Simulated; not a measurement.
# Geometry relaxation, with input and output: AlGaAsN (part 1 of 3)

AlGaAsN (P3m1, 16 atoms in the cell), computed with DFT LDA, scalar-relativistic, plane waves, PAW, no spin polarisation.

The structure derives from a Materials Project entry. It belongs to a series of runs on one base structure; here: 4 of 8 N sites taken by As, cell and atoms relaxed.

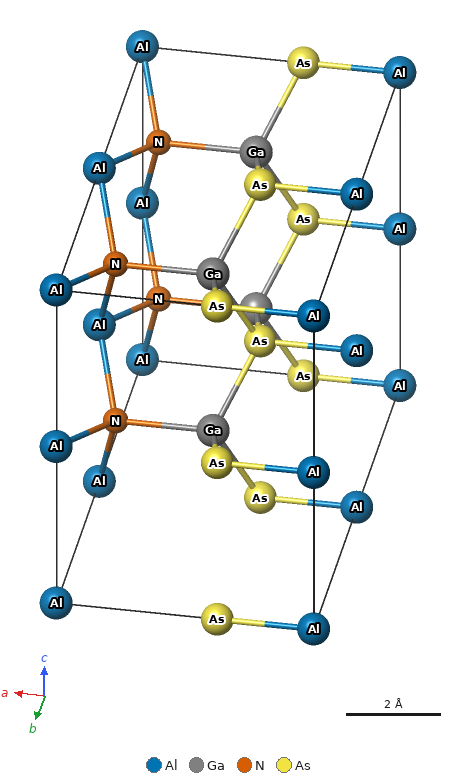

Fig. 1: The input geometry (ball-and-stick view of the cell of the calculation, seen at an oblique angle). An atom can appear more than once, as a periodic image.

## Input
```yaml
crystal:
  lattice:
    - [0.0, 0.0, -5.7873576698]
    - [7.0794055541, 0.0, 0.0]
    - [-3.5397027771, -6.1309450535, 0.0]
  atoms:
    - { symbol: Al, position: [0.0016403035, 0.0, 0.0] }
    - { symbol: Al, position: [0.0016403035, 0.5, 0.0] }
    - { symbol: Al, position: [0.0016403035, 0.0, 0.5] }
    - { symbol: Al, position: [0.0016403035, 0.5, 0.5] }
    - { symbol: Ga, position: [0.5037997596, 0.1666666667, 0.3333333333] }
    - { symbol: Ga, position: [0.5037997596, 0.6666666667, 0.3333333333] }
    - { symbol: Ga, position: [0.5037997596, 0.1666666667, 0.8333333333] }
    - { symbol: Ga, position: [0.5037997596, 0.6666666667, 0.8333333333] }
    - { symbol: "N", position: [0.8824957733, 0.1666666667, 0.3333333333] }
    - { symbol: "N", position: [0.8824957733, 0.6666666667, 0.3333333333] }
    - { symbol: "N", position: [0.8824957733, 0.1666666667, 0.8333333333] }
    - { symbol: "N", position: [0.8824957733, 0.6666666667, 0.8333333333] }
    - { symbol: As, position: [0.3756641537, 0.0, 0.0] }
    - { symbol: As, position: [0.3756641537, 0.5, 0.0] }
    - { symbol: As, position: [0.3756641537, 0.0, 0.5] }
    - { symbol: As, position: [0.3756641537, 0.5, 0.5] }
basis:
  ecutwfc: 420
kpoints:
  mp_grid: { grid: [6, 6, 6] }
hamiltonian:
  xc: lda
scf:
  occupations: { method: gaussian, width: 0.02 }
output:
  forces: true
  stress: true
  eigenvalues: true
  write_density: true
  write_potential: true
  elf: true
  volumetric_format: npy
relax:
  adjacent_minimum: "off"
  f_tol: 0.015
  max_steps: 60
  cell: { stress_tol: 0.15 }
```

Command:
```bash
dft run input.yaml --threads 2 --pin off --max-ram 5120MiB --backend cpu --events-out ev --progress --plain --runs-dir out
```

## Output
```
Engine: dft, aarch64-unknown-linux-gnu
Pseudopotentials: kind: paw
Pseudopotential: Al, paw, valence charge 3, recommended cutoff 420 eV (normal), Al.paw
Pseudopotential: Ga, paw, valence charge 13, recommended cutoff 420 eV (normal), Ga.paw
Pseudopotential: N, paw, valence charge 5, recommended cutoff 420 eV (normal), N.paw
Pseudopotential: As, paw, valence charge 15, recommended cutoff 420 eV (normal), As.paw
Functional definition: SPW92
  exchange = slater_x
  correlation = pw_c
Crystal: 16 atoms, lattice volume = 251.191 Å³
Basis set: ecut = 420 eV, 4969 PW (Γ)
Bands: 88, of which v1, the nominal top of the filled ones, is band 72 counted from 1 (71 counted from 0)
Symmetry: 24 space group operations
Space group: P3m1 (ITA 156), of the structure as read, at distance tolerance 6.3e-5 Å
k-points: 34 of 216 (time reversal used)
Non-local potential: Al, projectors of the file, l = 0: 2, l = 1: 2, l = 2: 1
Non-local potential: Ga, projectors of the file, l = 0: 2, l = 1: 2, l = 2: 3, l = 3: 1
Non-local potential: N, projectors of the file, l = 0: 2, l = 1: 2, l = 2: 1
Non-local potential: As, projectors of the file, l = 0: 2, l = 1: 2, l = 2: 3, l = 3: 1
PAW form: soft (Blöchl's): semilocal exchange-correlation on the pseudo side does not see the compensation charge
PAW frozen core: Al, regenerated for the run's functional, and the local potential with it (the file was generated under x = pbe(κ = 0.804, μ = 0.2195149727645171), c = pbe(β = 0.06672455060314922))
PAW frozen core: Ga, regenerated for the run's functional, and the local potential with it (the file was generated under x = pbe(κ = 0.804, μ = 0.2195149727645171), c = pbe(β = 0.06672455060314922))
PAW frozen core: N, regenerated for the run's functional, and the local potential with it (the file was generated under x = pbe(κ = 0.804, μ = 0.2195149727645171), c = pbe(β = 0.06672455060314922))
PAW frozen core: As, regenerated for the run's functional, and the local potential with it (the file was generated under x = pbe(κ = 0.804, μ = 0.2195149727645171), c = pbe(β = 0.06672455060314922))
PAW one-centre angular grid: Al, 110 points (default); XC on 64 Gauss nodes
PAW one-centre angular grid: Ga, 590 points (default); XC on 64 Gauss nodes
PAW one-centre angular grid: N, 110 points (default); XC on 64 Gauss nodes
PAW one-centre angular grid: As, 590 points (default); XC on 64 Gauss nodes
Initial density: superposition of atomic densities (neutral atoms: chi_scale 0, normalization atom), corrected by the library's trained network
Initial wavefunctions: pseudopotential atomic-orbital guess
Functional: x = slater, c = lda
SCF iter   1: F=—  HF=-37470.284886 eV  |F-HF|=—  |Δ(HF+E_count)|=         —  Δρ=9.67e-3  dr2=3.30e-1  ethr=1.77e-3  ⟨swp⟩=6.5  Hψ=11668  notcnv=0  defer=29
preconditioner: auto → Resta (q_TF=auto, 2.487 Å⁻¹)  ε∞=4.1  [insulator: Δε(μ)=1.056 eV  Ē_g=13.634 eV  σ=0.020 eV  W_gap=1.00  n_scr=70 (ndim 8)  ℏωp=23.9 eV  f_vac=0.010  D(μ)=0.00/eV (n_scr^D=0)  ε∞_Penn≈4.1]
SCF iter   2: F=—  HF=-37470.218583 eV  |F-HF|=—  |Δ(HF+E_count)|=   6.63e-2  Δρ=4.02e-3  dr2=2.84e-2  ethr=2.29e-4  ⟨swp⟩=2.6  Hψ=4696  notcnv=0  defer=338
SCF iter   3: F=—  HF=-37470.211769 eV  |F-HF|=—  |Δ(HF+E_count)|=   6.81e-3  Δρ=1.60e-3  dr2=7.25e-3  ethr=1.97e-5  ⟨swp⟩=2.0  Hψ=3900  notcnv=0  defer=338
SCF iter   4: F=—  HF=-37470.209638 eV  |F-HF|=—  |Δ(HF+E_count)|=   2.13e-3  Δρ=5.12e-4  dr2=7.23e-4  ethr=5.03e-6  ⟨swp⟩=2.0  Hψ=3739  notcnv=0  defer=338
SCF iter   5: F=—  HF=-37470.209347 eV  |F-HF|=—  |Δ(HF+E_count)|=   2.91e-4  Δρ=1.11e-4  dr2=5.79e-5  ethr=5.02e-7  ⟨swp⟩=2.0  Hψ=5102  notcnv=0  defer=338
SCF iter   6: F=—  HF=-37470.209384 eV  |F-HF|=—  |Δ(HF+E_count)|=   3.66e-5  Δρ=4.26e-5  dr2=6.18e-6  ethr=4.02e-8  ⟨swp⟩=2.0  Hψ=4459  notcnv=0  defer=338
SCF iter   7: F=—  HF=-37470.209382 eV  |F-HF|=—  |Δ(HF+E_count)|=   1.58e-6  Δρ=1.40e-5  dr2=5.66e-7  ethr=4.29e-9  ⟨swp⟩=2.0  Hψ=5135  notcnv=0  defer=338
SCF iter   8: F=-37470.209382 eV  HF=-37470.209382 eV  |F-HF|=1.42e-8  |Δ(HF+E_count)|=   3.09e-7  Δρ=4.97e-6  dr2=6.66e-8  ethr=6.94e-11  ⟨swp⟩=14.4  Hψ=23598  notcnv=0
SCF 1 converged in 8 iterations: F = -37470.209382 eV  dr2 = 6.66e-8
  greatest PAW one-centre occupation: 0.999 electrons in one spin orbital (limit 2), on the As atom at site 15 (counted from 0), in its partial waves of l = 2
relax step   1: F+E_penalty+E_count = -37470.20938193 eV  Δ(F+E_penalty+E_count) = +0.000e0 eV  max|allowed force component| = 5.633e0 eV/Å  Δτ_max = 0.0000 Å  P = +7.858 GPa  Ω = 251.191 Å³  (8 SCF iters, dr2 threshold 1.00e-7 eV, accepted)
Crystal: 16 atoms, lattice volume = 253.167 Å³
Basis set: ecut = 420 eV, 4945 PW (Γ)
Initial density: handed on by an earlier stage of this run
Initial wavefunctions: those handed on with the density
iter 1 solved again at ethr=5.99e-4 eV; its pass at ethr=3.10e-3 eV (dr2=8.62e-1 eV) is discarded
SCF iter   1: F=—  HF=-37475.280787 eV  |F-HF|=—  |Δ(HF+E_count)|=         —  Δρ=1.85e-2  dr2=8.68e-1  ethr=5.99e-4  ⟨swp⟩=2.3  Hψ=14295  notcnv=0
preconditioner: auto → Resta (q_TF=auto, 2.483 Å⁻¹)  ε∞=4.1  [insulator: Δε(μ)=0.142 eV  Ē_g=13.605 eV  σ=0.020 eV  W_gap=0.50  n_scr=70 (ndim 8)  ℏωp=23.8 eV  f_vac=0.008  D(μ)=0.54/eV (n_scr^D=0)  ε∞_Penn≈4.1]
SCF iter   2: F=—  HF=-37475.063118 eV  |F-HF|=—  |Δ(HF+E_count)|=   2.18e-1  Δρ=8.58e-3  dr2=1.88e-1  ethr=5.99e-4  ⟨swp⟩=4.2  Hψ=5492  notcnv=0
SCF iter   3: F=—  HF=-37475.008392 eV  |F-HF|=—  |Δ(HF+E_count)|=   5.47e-2  Δρ=2.55e-3  dr2=2.69e-2  ethr=1.30e-4  ⟨swp⟩=3.6  Hψ=5831  notcnv=0
SCF iter   4: F=—  HF=-37474.997917 eV  |F-HF|=—  |Δ(HF+E_count)|=   1.05e-2  Δρ=1.12e-3  dr2=5.81e-3  ethr=1.87e-5  ⟨swp⟩=3.4  Hψ=5659  notcnv=0
SCF iter   5: F=—  HF=-37474.996126 eV  |F-HF|=—  |Δ(HF+E_count)|=   1.79e-3  Δρ=2.59e-4  dr2=1.99e-4  ethr=4.04e-6  ⟨swp⟩=2.5  Hψ=5138  notcnv=0  defer=1
SCF iter   6: F=—  HF=-37474.996137 eV  |F-HF|=—  |Δ(HF+E_count)|=   1.09e-5  Δρ=1.06e-4  dr2=3.73e-5  ethr=1.38e-7  ⟨swp⟩=2.8  Hψ=5534  notcnv=0  defer=3
SCF iter   7: F=—  HF=-37474.996129 eV  |F-HF|=—  |Δ(HF+E_count)|=   8.34e-6  Δρ=4.02e-5  dr2=6.23e-6  ethr=2.59e-8  ⟨swp⟩=2.0  Hψ=5337  notcnv=0  defer=3
SCF iter   8: F=-37474.996129 eV  HF=-37474.996129 eV  |F-HF|=1.18e-7  |Δ(HF+E_count)|=   1.65e-7  Δρ=1.29e-5  dr2=5.87e-7  ethr=1.11e-9  ⟨swp⟩=12.8  Hψ=26146  notcnv=0
SCF 2 converged in 8 iterations: F = -37474.996129 eV  dr2 = 5.87e-7
relax step   2: F+E_penalty+E_count = -37474.99612852 eV  Δ(F+E_penalty+E_count) = -4.787e0 eV  max|allowed force component| = 1.964e0 eV/Å  Δτ_max = 0.1977 Å  P = +0.240 GPa  Ω = 253.167 Å³  energy of the carried Pulay correction = -2.803e-3 eV  (8 SCF iters, dr2 threshold 1.60e-6 eV, accepted)
Crystal: 16 atoms, lattice volume = 247.626 Å³
Basis set: ecut = 420 eV, 4809 PW (Γ)
iter 1 solved again at ethr=5.09e-4 eV; its pass at ethr=3.10e-3 eV (dr2=7.33e-1 eV) is discarded
SCF iter   1: F=—  HF=-37475.946195 eV  |F-HF|=—  |Δ(HF+E_count)|=         —  Δρ=1.98e-2  dr2=7.39e-1  ethr=5.09e-4  ⟨swp⟩=2.8  Hψ=14733  notcnv=0
preconditioner: auto → Resta (q_TF=auto, 2.493 Å⁻¹)  ε∞=4.2  [insulator: Δε(μ)=0.040 eV  Ē_g=13.422 eV  σ=0.020 eV  W_gap=0.73  n_scr=70 (ndim 8)  ℏωp=24.1 eV  f_vac=0.001  D(μ)=2.60/eV (n_scr^D=8)  ε∞_Penn≈4.2]
SCF iter   2: F=—  HF=-37475.778829 eV  |F-HF|=—  |Δ(HF+E_count)|=   1.67e-1  Δρ=8.56e-3  dr2=1.04e-1  ethr=5.09e-4  ⟨swp⟩=3.3  Hψ=4483  notcnv=0
SCF iter   3: F=—  HF=-37475.755930 eV  |F-HF|=—  |Δ(HF+E_count)|=   2.29e-2  Δρ=2.11e-3  dr2=7.75e-3  ethr=7.23e-5  ⟨swp⟩=3.5  Hψ=5806  notcnv=0
SCF iter   4: F=—  HF=-37475.752793 eV  |F-HF|=—  |Δ(HF+E_count)|=   3.14e-3  Δρ=8.36e-4  dr2=2.09e-3  ethr=5.38e-6  ⟨swp⟩=2.3  Hψ=5991  notcnv=0
SCF iter   5: F=—  HF=-37475.752565 eV  |F-HF|=—  |Δ(HF+E_count)|=   2.28e-4  Δρ=2.21e-4  dr2=2.12e-4  ethr=1.45e-6  ⟨swp⟩=2.0  Hψ=4635  notcnv=0
SCF iter   6: F=—  HF=-37475.752579 eV  |F-HF|=—  |Δ(HF+E_count)|=   1.40e-5  Δρ=6.21e-5  dr2=1.48e-5  ethr=1.47e-7  ⟨swp⟩=2.0  Hψ=5431  notcnv=0
SCF iter   7: F=—  HF=-37475.752573 eV  |F-HF|=—  |Δ(HF+E_count)|=   5.93e-6  Δρ=2.91e-5  dr2=2.71e-6  ethr=1.03e-8  ⟨swp⟩=2.0  Hψ=5430  notcnv=0
SCF iter   8: F=-37475.752573 eV  HF=-37475.752573 eV  |F-HF|=1.29e-7  |Δ(HF+E_count)|=   2.63e-7  Δρ=7.35e-6  dr2=2.37e-7  ethr=1.11e-9  ⟨swp⟩=12.6  Hψ=27471  notcnv=0
SCF 3 converged in 8 iterations: F = -37475.752573 eV  dr2 = 2.37e-7
relax step   3: F+E_penalty+E_count = -37475.75257265 eV  Δ(F+E_penalty+E_count) = -7.564e-1 eV  max|allowed force component| = 9.089e-1 eV/Å  Δτ_max = 0.1750 Å  P = -0.042 GPa  Ω = 247.626 Å³  energy of the carried Pulay correction = +5.114e-3 eV  (8 SCF iters, dr2 threshold 1.60e-6 eV, accepted)
Crystal: 16 atoms, lattice volume = 249.140 Å³
Basis set: ecut = 420 eV, 4885 PW (Γ)
iter 1 solved again at ethr=3.22e-5 eV; its pass at ethr=3.10e-3 eV (dr2=4.63e-2 eV) is discarded
SCF iter   1: F=—  HF=-37475.925534 eV  |F-HF|=—  |Δ(HF+E_count)|=         —  Δρ=6.00e-3  dr2=4.62e-2  ethr=3.22e-5  ⟨swp⟩=3.6  Hψ=13473  notcnv=0
preconditioner: auto → Resta (q_TF=auto, 2.490 Å⁻¹)  ε∞=4.2  [insulator: Δε(μ)=0.063 eV  Ē_g=13.326 eV  σ=0.020 eV  W_gap=0.76  n_scr=70 (ndim 8)  ℏωp=24.0 eV  f_vac=0.001  D(μ)=2.89/eV (n_scr^D=8)  ε∞_Penn≈4.2]
SCF iter   2: F=—  HF=-37475.915448 eV  |F-HF|=—  |Δ(HF+E_count)|=   1.01e-2  Δρ=2.83e-3  dr2=9.48e-3  ethr=3.21e-5  ⟨swp⟩=2.7  Hψ=4421  notcnv=0
preconditioner: auto → Kerker (q_TF=auto, 2.490 Å⁻¹)  [metal: Δε(μ)=0.035 eV  Ē_g=13.328 eV  σ=0.020 eV  W_gap=0.50  n_scr=70 (ndim 8)  ℏωp=24.0 eV  f_vac=0.001  D(μ)=1.88/eV (n_scr^D=8)]
SCF iter   3: F=—  HF=-37475.913320 eV  |F-HF|=—  |Δ(HF+E_count)|=   2.13e-3  Δρ=4.70e-4  dr2=6.19e-4  ethr=6.59e-6  ⟨swp⟩=2.1  Hψ=5166  notcnv=0
SCF iter   4: F=—  HF=-37475.913272 eV  |F-HF|=—  |Δ(HF+E_count)|=   4.75e-5  Δρ=1.80e-4  dr2=1.27e-4  ethr=4.30e-7  ⟨swp⟩=2.0  Hψ=5435  notcnv=0
SCF iter   5: F=—  HF=-37475.913242 eV  |F-HF|=—  |Δ(HF+E_count)|=   3.00e-5  Δρ=6.51e-5  dr2=2.23e-5  ethr=8.85e-8  ⟨swp⟩=2.0  Hψ=5430  notcnv=0
SCF iter   6: F=—  HF=-37475.913239 eV  |F-HF|=—  |Δ(HF+E_count)|=   3.52e-6  Δρ=3.38e-5  dr2=6.28e-6  ethr=1.55e-8  ⟨swp⟩=2.0  Hψ=4752  notcnv=0
SCF iter   7: F=—  HF=-37475.913238 eV  |F-HF|=—  |Δ(HF+E_count)|=   6.19e-7  Δρ=2.19e-5  dr2=2.07e-6  ethr=4.36e-9  ⟨swp⟩=2.0  Hψ=4751  notcnv=0
SCF iter   8: F=-37475.913237 eV  HF=-37475.913237 eV  |F-HF|=2.70e-7  |Δ(HF+E_count)|=   1.02e-6  Δρ=5.68e-6  dr2=3.54e-7  ethr=1.11e-9  ⟨swp⟩=11.3  Hψ=26226  notcnv=0
the search or the solves at the SCF's close seem to have found levels that the self-consistency loop had missed (the run counts 1). By its estimate they hold under 1e-12 electrons; where the run keeps them, the occupations were computed again with them
SCF 4 converged in 8 iterations: F = -37475.913237 eV  dr2 = 3.54e-7
relax step   4: F+E_penalty+E_count = -37475.91323683 eV  Δ(F+E_penalty+E_count) = -1.607e-1 eV  max|allowed force component| = 2.149e-1 eV/Å  Δτ_max = 0.0510 Å  P = +0.429 GPa  Ω = 249.140 Å³  energy of the carried Pulay correction = +2.933e-3 eV  (8 SCF iters, dr2 threshold 1.60e-6 eV, accepted)
Crystal: 16 atoms, lattice volume = 249.499 Å³
iter 1 solved again at ethr=1.73e-6 eV; its pass at ethr=3.10e-3 eV (dr2=2.49e-3 eV) is discarded
SCF iter   1: F=—  HF=-37475.921752 eV  |F-HF|=—  |Δ(HF+E_count)|=         —  Δρ=8.88e-4  dr2=2.66e-3  ethr=1.73e-6  ⟨swp⟩=2.5  Hψ=10463  notcnv=0
preconditioner: auto → Resta (q_TF=auto, 2.489 Å⁻¹)  ε∞=4.2  [insulator: Δε(μ)=0.067 eV  Ē_g=13.319 eV  σ=0.020 eV  W_gap=0.74  n_scr=70 (ndim 8)  ℏωp=24.0 eV  f_vac=0.002  D(μ)=2.51/eV (n_scr^D=8)  ε∞_Penn≈4.2]
SCF iter   2: F=—  HF=-37475.921191 eV  |F-HF|=—  |Δ(HF+E_count)|=   5.62e-4  Δρ=3.98e-4  dr2=4.26e-4  ethr=1.73e-6  ⟨swp⟩=2.0  Hψ=3292  notcnv=0
SCF iter   3: F=—  HF=-37475.921159 eV  |F-HF|=—  |Δ(HF+E_count)|=   3.12e-5  Δρ=6.87e-5  dr2=1.29e-5  ethr=2.96e-7  ⟨swp⟩=3.0  Hψ=5433  notcnv=0
SCF iter   4: F=—  HF=-37475.921157 eV  |F-HF|=—  |Δ(HF+E_count)|=   2.61e-6  Δρ=3.03e-5  dr2=2.42e-6  ethr=8.96e-9  ⟨swp⟩=2.0  Hψ=5433  notcnv=0
iter 5 did not close the SCF: its close was put off for the readings that it lacked (scf_convergence_deferred on its scf_iter line)
SCF iter   5: F=-37475.921157 eV  HF=-37475.921157 eV  |F-HF|=4.87e-8  |Δ(HF+E_count)|=   1.73e-7  Δρ=8.25e-6  dr2=2.12e-7  ethr=1.68e-9  ⟨swp⟩=2.9  Hψ=5688  notcnv=0
SCF iter   6: F=-37475.921157 eV  HF=-37475.921157 eV  |F-HF|=5.63e-8  |Δ(HF+E_count)|=   5.97e-9  Δρ=3.75e-6  dr2=3.19e-8  ethr=1.47e-10  ⟨swp⟩=7.1  Hψ=20420  notcnv=0
SCF 5 converged in 6 iterations: F = -37475.921157 eV  dr2 = 3.19e-8
relax step   5: F+E_penalty+E_count = -37475.92115656 eV  Δ(F+E_penalty+E_count) = -7.920e-3 eV  max|allowed force component| = 1.161e-1 eV/Å  Δτ_max = 0.0078 Å  P = +0.231 GPa  Ω = 249.499 Å³  energy of the carried Pulay correction = +2.419e-3 eV  (6 SCF iters, dr2 threshold 1.60e-6 eV, accepted)
Crystal: 16 atoms, lattice volume = 250.230 Å³
Basis set: ecut = 420 eV, 4909 PW (Γ)
iter 1 solved again at ethr=2.32e-6 eV; its pass at ethr=3.10e-3 eV (dr2=3.33e-3 eV) is discarded
SCF iter   1: F=—  HF=-37475.923228 eV  |F-HF|=—  |Δ(HF+E_count)|=         —  Δρ=8.55e-4  dr2=3.54e-3  ethr=2.32e-6  ⟨swp⟩=2.8  Hψ=12489  notcnv=0
preconditioner: auto → Resta (q_TF=auto, 2.488 Å⁻¹)  ε∞=4.2  [insulator: Δε(μ)=0.066 eV  Ē_g=13.299 eV  σ=0.020 eV  W_gap=0.74  n_scr=70 (ndim 8)  ℏωp=23.9 eV  f_vac=0.002  D(μ)=2.51/eV (n_scr^D=8)  ε∞_Penn≈4.2]
SCF iter   2: F=—  HF=-37475.922466 eV  |F-HF|=—  |Δ(HF+E_count)|=   7.62e-4  Δρ=4.30e-4  dr2=6.50e-4  ethr=2.32e-6  ⟨swp⟩=2.0  Hψ=3260  notcnv=0
SCF iter   3: F=—  HF=-37475.922381 eV  |F-HF|=—  |Δ(HF+E_count)|=   8.51e-5  Δρ=9.30e-5  dr2=2.68e-5  ethr=4.51e-7  ⟨swp⟩=2.2  Hψ=4067  notcnv=0
SCF iter   4: F=—  HF=-37475.922376 eV  |F-HF|=—  |Δ(HF+E_count)|=   4.96e-6  Δρ=4.88e-5  dr2=6.75e-6  ethr=1.86e-8  ⟨swp⟩=2.0  Hψ=5436  notcnv=0
iter 5 did not close the SCF: its close was put off for the readings that it lacked (scf_convergence_deferred on its scf_iter line)
SCF iter   5: F=-37475.922373 eV  HF=-37475.922373 eV  |F-HF|=7.38e-7  |Δ(HF+E_count)|=   2.53e-6  Δρ=1.33e-5  dr2=7.94e-7  ethr=4.69e-9  ⟨swp⟩=2.0  Hψ=4756  notcnv=0
SCF iter   6: F=-37475.922373 eV  HF=-37475.922373 eV  |F-HF|=7.12e-8  |Δ(HF+E_count)|=   3.04e-7  Δρ=5.79e-6  dr2=1.51e-7  ethr=5.51e-10  ⟨swp⟩=8.7  Hψ=21715  notcnv=0
SCF 6 converged in 6 iterations: F = -37475.922373 eV  dr2 = 1.51e-7
relax step   6: F+E_penalty+E_count = -37475.92237295 eV  Δ(F+E_penalty+E_count) = -1.216e-3 eV  max|allowed force component| = 4.801e-2 eV/Å  Δτ_max = 0.0120 Å  P = -0.200 GPa  Ω = 250.230 Å³  energy of the carried Pulay correction = +1.371e-3 eV  (6 SCF iters, dr2 threshold 8.43e-7 eV, accepted)
Crystal: 16 atoms, lattice volume = 249.808 Å³
iter 1 solved again at ethr=2.69e-7 eV; its pass at ethr=3.10e-3 eV (dr2=3.88e-4 eV) is discarded
```

The LDA cell relaxation behind this (16 atoms in its input) needed 7.3 min of wall time on 2 threads of Arm Neoverse V2, with a peak memory of 0.89 GiB. The host was shared, so the time is rough. The program was a development build.
